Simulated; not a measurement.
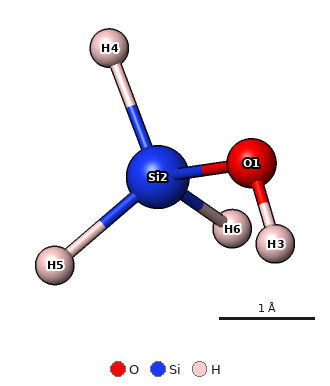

**Figure 1.** The structure as given in the input (ball-and-stick view, seen at a tilt; atoms are numbered from 1 in the order of the input).

# Geometry relaxation, with input and output: SiH4O

System: SiH4O.
Method: RKS PBE0-D4/def2-TZVP.

Figures and captions count atoms from 1; the log counts them from 0 in places.

Input
```yaml
crystal:
  periodic: [false, false, false]
  atoms:
    - {symbol: O, position_ang: [-0.011763, -0.573508, -0.184654]}
    - {symbol: Si, position_ang: [-0.272904, -0.695435, -1.858913]}
    - {symbol: H, position_ang: [0.940803, -0.488934, 0.128810]}
    - {symbol: H, position_ang: [-1.657911, -1.179532, -2.011855]}
    - {symbol: H, position_ang: [0.713696, -1.686352, -2.345390]}
    - {symbol: H, position_ang: [-0.059730, 0.617642, -2.500288]}
basis:
  gaussian: {orbitals: def2-TZVP}
hamiltonian: {xc: pbe0, dispersion: d4}
relax: {f_tol: 0.005, max_steps: 200}
```

Machine: 4 CPU threads, shared host.

Launch command:
```bash
dft run in.yaml --threads 4 --pin off --events-out ev --progress --plain --max-ram 66560MiB --backend cpu
```

Output
```
Functional definition: PBE0
  name "PBE0"
  cite "Adamo & Barone, J. Chem. Phys. 110, 6158 (1999) doi:10.1063/1.478522"
  cite "Perdew, Burke & Ernzerhof, Phys. Rev. Lett. 77, 3865 (1996) doi:10.1103/PhysRevLett.77.3865"
  parent pbe
  parameter a = 0.25
  parameter kappa = 0.804
  parameter beta = 0.06672455060314922
  exchange = (1 - a)*pbe_x(kappa = kappa, mu = beta*pi^2/3) + a*exact_x
  correlation = pbe_c(beta = beta)
595 factors; their error is unknown
mean field evaluation 1: about -9982.0472 eV, gradient 5.0e1 eV
mean field evaluation 2: about -9973.0217 eV, gradient 8.5e1 eV
mean field evaluation 4: about -9986.0661 eV, gradient 1.2e0 eV
mean field evaluation 8: about -9986.1083 eV, gradient 1.7e-1 eV
mean field -9986.10836810 eV, -366.9827137002 hartree, gradient 4.9e-5 eV, S^2 0.000000; 0 other end points of the search recorded, 0 dependent functions left out
the calculation of the forces begins
reference -9986.10839424 eV, -366.9827146610 hartree; 13, 13 occupied and 79, 79 virtual orbitals, 595 factors
relax step   1: F+E_penalty+E_count = -9986.16119428 eV  Δ(F+E_penalty+E_count) = +0.000e0 eV  max|allowed force component| = 2.085e0 eV/Å  Δτ_max = 0.0000 Å  (23 SCF iters, accepted)
these checks for a lower state are left out or cut short: starts, cluster_reference, orbital_swaps, neighbouring_geometries, increment
595 factors; their error is unknown
mean field evaluation 16: about -9986.1527 eV, gradient 3.4e0 eV
mean field -9986.21326985 eV, -366.9865687685 hartree, gradient 8.7e-6 eV, S^2 0.000000; 0 other end points of the search recorded, 0 dependent functions left out
the calculation of the forces begins
reference -9986.21329567 eV, -366.9865697174 hartree; 13, 13 occupied and 79, 79 virtual orbitals, 595 factors
relax step   2: F+E_penalty+E_count = -9986.26613286 eV  Δ(F+E_penalty+E_count) = -1.049e-1 eV  max|allowed force component| = 8.683e-1 eV/Å  Δτ_max = 0.0644 Å  (27 SCF iters, accepted)
these checks for a lower state are left out or cut short: starts, cluster_reference, orbital_swaps, neighbouring_geometries, increment
595 factors; their error is unknown
mean field -9986.22990846 eV, -366.9871802260 hartree, gradient 9.0e-6 eV, S^2 0.000000; 0 other end points of the search recorded, 0 dependent functions left out
the calculation of the forces begins
reference -9986.22993400 eV, -366.9871811649 hartree; 13, 13 occupied and 79, 79 virtual orbitals, 595 factors
relax step   3: F+E_penalty+E_count = -9986.28289760 eV  Δ(F+E_penalty+E_count) = -1.676e-2 eV  max|allowed force component| = 1.665e-1 eV/Å  Δτ_max = 0.0291 Å  (28 SCF iters, accepted)
these checks for a lower state are left out or cut short: starts, cluster_reference, orbital_swaps, neighbouring_geometries, increment
595 factors; their error is unknown
mean field evaluation 32: about -9986.2310 eV, gradient 1.8e-1 eV
mean field -9986.23100025 eV, -366.9872203485 hartree, gradient 8.8e-6 eV, S^2 0.000000; 0 other end points of the search recorded, 0 dependent functions left out
the calculation of the forces begins
reference -9986.23102579 eV, -366.9872212873 hartree; 13, 13 occupied and 79, 79 virtual orbitals, 595 factors
relax step   4: F+E_penalty+E_count = -9986.28400117 eV  Δ(F+E_penalty+E_count) = -1.104e-3 eV  max|allowed force component| = 5.588e-2 eV/Å  Δτ_max = 0.0112 Å  (27 SCF iters, accepted)
these checks for a lower state are left out or cut short: starts, cluster_reference, orbital_swaps, neighbouring_geometries, increment
595 factors; their error is unknown
mean field -9986.23309852 eV, -366.9872974586 hartree, gradient 8.1e-6 eV, S^2 0.000000; 0 other end points of the search recorded, 0 dependent functions left out
the calculation of the forces begins
reference -9986.23312407 eV, -366.9872983978 hartree; 13, 13 occupied and 79, 79 virtual orbitals, 595 factors
relax step   5: F+E_penalty+E_count = -9986.28609606 eV  Δ(F+E_penalty+E_count) = -2.095e-3 eV  max|allowed force component| = 4.226e-2 eV/Å  Δτ_max = 0.0623 Å  (26 SCF iters, accepted)
these checks for a lower state are left out or cut short: starts, cluster_reference, orbital_swaps, neighbouring_geometries, increment
595 factors; their error is unknown
mean field -9986.23327242 eV, -366.9873038493 hartree, gradient 8.4e-6 eV, S^2 0.000000; 0 other end points of the search recorded, 0 dependent functions left out
the calculation of the forces begins
reference -9986.23329799 eV, -366.9873047889 hartree; 13, 13 occupied and 79, 79 virtual orbitals, 595 factors
relax step   6: F+E_penalty+E_count = -9986.28627172 eV  Δ(F+E_penalty+E_count) = -1.757e-4 eV  max|allowed force component| = 7.776e-3 eV/Å  Δτ_max = 0.0189 Å  (26 SCF iters, accepted)
these checks for a lower state are left out or cut short: starts, cluster_reference, orbital_swaps, neighbouring_geometries, increment
595 factors; their error is unknown
mean field -9986.23328714 eV, -366.9873043904 hartree, gradient 8.4e-6 eV, S^2 0.000000; 0 other end points of the search recorded, 0 dependent functions left out
the calculation of the forces begins
reference -9986.23331271 eV, -366.9873053301 hartree; 13, 13 occupied and 79, 79 virtual orbitals, 595 factors
relax step   7: F+E_penalty+E_count = -9986.28628601 eV  Δ(F+E_penalty+E_count) = -1.429e-5 eV  max|allowed force component| = 4.398e-4 eV/Å  Δτ_max = 0.0047 Å  (28 SCF iters, accepted)
595 factors; their error is unknown
mean field evaluation 64: about -9986.1953 eV, gradient 2.3e-1 eV
```

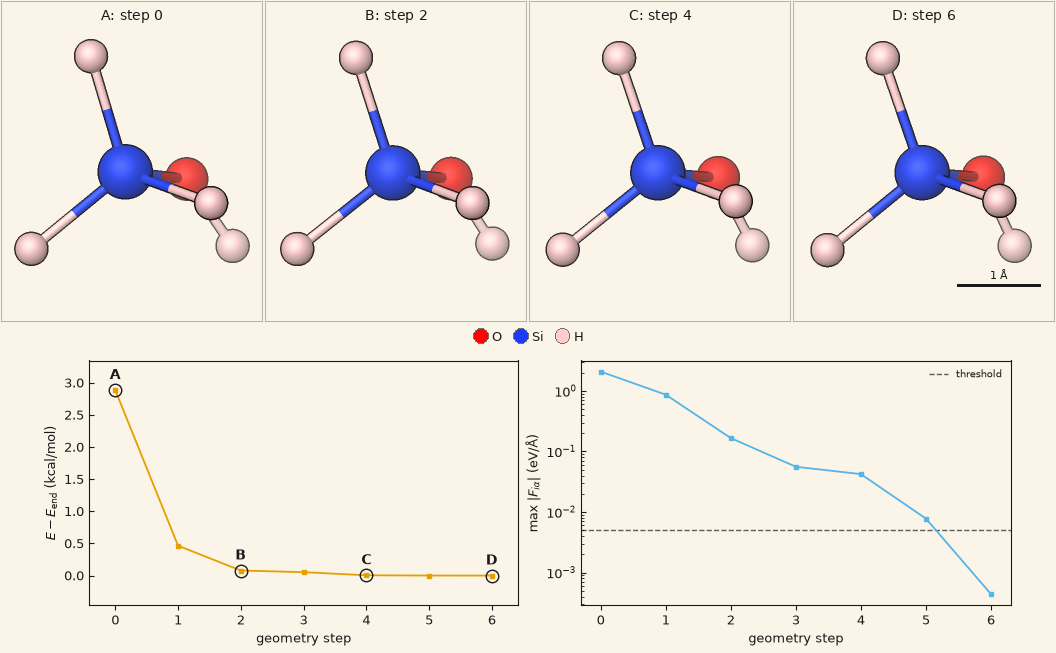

**Figure 2.** Frames of the relaxation (ball-and-stick view, seen at a tilt) above the curves, on which the letters mark them (the first geometry is step 0 here and step 1 in the log).

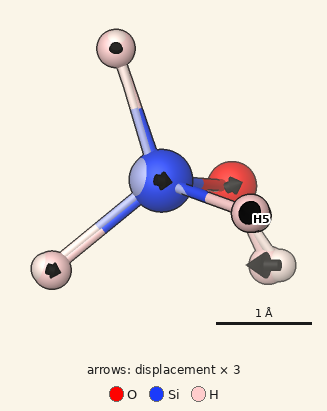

**Figure 3.** Start (faint) and end (solid) with the displacements as black arrows, magnified 3 times (ball-and-stick view, seen at a tilt). The two geometries are laid on each other by the best rigid fit. The energy falls by 2.88 kcal/mol in 6 geometry steps. The largest force component goes from 2.1 to 0.00044 eV/Å. The atom that moves furthest after the best rigid fit is H3 (0.13 Å). Largest moves by element: H 0.13 Å, Si 0.07 Å, O 0.07 Å. Distances before and after: O1–Si2 1.699 → 1.648 Å, O1–H3 1.006 → 0.958 Å, Si2–H5 1.481 → 1.489 Å, Si2–H4 1.475 → 1.480 Å. Among the angles that change: O1–Si2–H5 105.6° → 111.7°, H5–Si2–H6 110.9° → 107.9°. (Atoms are counted from 1 in the order of the input.)

```
mean field -9986.23328714 eV, -366.9873043904 hartree, gradient 4.4e-5 eV, S^2 0.000000; 1 other end points of the search recorded, 0 dependent functions left out
the calculation of the forces begins
reference -9986.23331271 eV, -366.9873053301 hartree; 13, 13 occupied and 79, 79 virtual orbitals, 595 factors
Total energy: -9986.28631158 eV, -366.9892530027 hartree
Atom 0 at     0.003334    -0.638539    -0.182227 Å, force    -0.000029    -0.000267    -0.000150 eV/Å
Atom 1 at    -0.236643    -0.724367    -1.810234 Å, force     0.000054    -0.000137    -0.000106 eV/Å
Atom 2 at     0.869574    -0.374798     0.129155 Å, force    -0.000128     0.000440    -0.000025 eV/Å
Atom 3 at    -1.641151    -1.155985    -1.991520 Å, force     0.000178     0.000248     0.000098 eV/Å
Atom 4 at     0.681158    -1.707014    -2.449803 Å, force    -0.000039    -0.000206    -0.000165 eV/Å
Atom 5 at    -0.024081     0.594583    -2.467660 Å, force    -0.000035    -0.000078     0.000347 eV/Å
Dipole moment:     0.269942     0.081261    -0.015869 e Å
```

Trajectory as extended XYZ (Å, eV, eV/Å), 7 frames, from step=1 to step=7
```
6
Properties=species:S:1:pos:R:3:forces:R:3 step=1 energy=-9986.16119
O    -0.0118   -0.5735   -0.1847    1.6071   0.1758  -0.3116
Si   -0.2729   -0.6954   -1.8589    0.6215  -0.0697   1.8248
H     0.9408   -0.4889    0.1288   -2.0850  -0.1809  -0.8550
H    -1.6579   -1.1795   -2.0119   -0.0798   0.0331  -0.0835
H     0.7137   -1.6864   -2.3454   -0.0133  -0.0498  -0.3577
H    -0.0597    0.6176   -2.5003   -0.0505   0.0914  -0.2170
6
Properties=species:S:1:pos:R:3:forces:R:3 step=2 energy=-9986.26613
O    -0.0147   -0.5659   -0.1645    0.4312  -0.0439  -0.6518
Si   -0.2424   -0.7063   -1.8227    0.1005   0.0455   0.8683
H     0.9035   -0.4781    0.1329   -0.5367  -0.0301  -0.1812
H    -1.6382   -1.1618   -1.9979   -0.0201  -0.0320  -0.0076
H     0.7087   -1.6914   -2.4094   -0.0219   0.0247   0.0000
H    -0.0647    0.5973   -2.5107    0.0469   0.0358  -0.0276
6
Properties=species:S:1:pos:R:3:forces:R:3 step=3 energy=-9986.28290
O    -0.0148   -0.5772   -0.1776   -0.0633  -0.0348  -0.1665
Si   -0.2432   -0.7056   -1.8086   -0.0182  -0.0214   0.0764
H     0.8896   -0.4657    0.1105    0.1043   0.0383   0.1076
H    -1.6378   -1.1691   -1.9890   -0.0024   0.0174  -0.0187
H     0.7037   -1.6862   -2.4086   -0.0074  -0.0041   0.0007
H    -0.0454    0.5978   -2.4991   -0.0130   0.0045   0.0005
6
Properties=species:S:1:pos:R:3:forces:R:3 step=4 energy=-9986.28400
O    -0.0125   -0.5847   -0.1791    0.0559  -0.0130  -0.0467
Si   -0.2418   -0.7089   -1.8076   -0.0362  -0.0060  -0.0010
H     0.8905   -0.4550    0.1137   -0.0207   0.0183   0.0546
H    -1.6383   -1.1643   -1.9936   -0.0008   0.0002  -0.0022
H     0.7019   -1.6904   -2.4108   -0.0054  -0.0011  -0.0047
H    -0.0477    0.5971   -2.4949    0.0072   0.0015  -0.0001
6
Properties=species:S:1:pos:R:3:forces:R:3 step=5 energy=-9986.28610
O     0.0006   -0.6234   -0.1833   -0.0423  -0.0143  -0.0154
Si   -0.2377   -0.7199   -1.8111    0.0092   0.0028   0.0113
H     0.8753   -0.3974    0.1319    0.0321   0.0137   0.0013
H    -1.6407   -1.1580   -1.9911    0.0059   0.0017   0.0008
H     0.6866   -1.7036   -2.4408   -0.0072   0.0072  -0.0020
H    -0.0319    0.5961   -2.4778    0.0024  -0.0111   0.0040
6
Properties=species:S:1:pos:R:3:forces:R:3 step=6 energy=-9986.28627
O     0.0020   -0.6352   -0.1822    0.0062  -0.0013   0.0046
Si   -0.2367   -0.7236   -1.8101   -0.0078   0.0017  -0.0037
H     0.8708   -0.3793    0.1287   -0.0018   0.0012   0.0022
H    -1.6408   -1.1565   -1.9913   -0.0009  -0.0005  -0.0011
H     0.6823   -1.7057   -2.4480    0.0034  -0.0051  -0.0008
H    -0.0253    0.5943   -2.4694    0.0008   0.0040  -0.0012
6
Properties=species:S:1:pos:R:3:forces:R:3 step=7 energy=-9986.28629
O     0.0033   -0.6385   -0.1822    0.0000  -0.0003  -0.0001
Si   -0.2366   -0.7244   -1.8102    0.0001  -0.0001  -0.0001
H     0.8696   -0.3748    0.1292   -0.0001   0.0004   0.0000
H    -1.6412   -1.1560   -1.9915    0.0002   0.0002   0.0001
H     0.6812   -1.7070   -2.4498    0.0000  -0.0002  -0.0002
H    -0.0241    0.5946   -2.4677    0.0000  -0.0001   0.0003
```

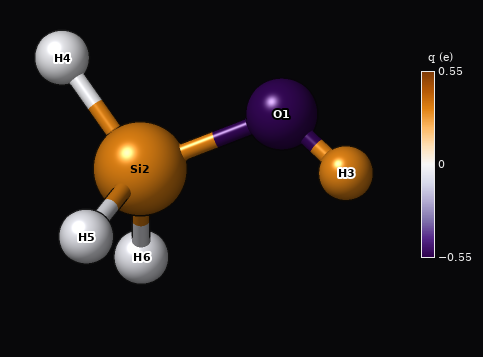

**Figure 4.** Mulliken charges, as the colour of each atom (ball-and-stick view, seen at a tilt; atoms are numbered from 1 in the order of the input; Mulliken charges depend strongly on the basis). By element: O −0.53, Si +0.33 and H −0.05 to +0.32 e.

Results in brief

- outcome: converged
- total energy: −9986.2863 eV
- mean-field energy: −9986.2333 eV
- dispersion energy: −0.0530 eV
- SCF solution under orbital rotations: stable
- largest force (length of the vector) at the end: under 0.001 eV/Å
- dipole moment: 1.36 D
- wall time: 3.6 s (CPU time 11 s)
- peak memory: 0.69 GiB

Hardware: 4 threads of AMD EPYC 7R13. The machine was shared with other jobs. The program was a development build.
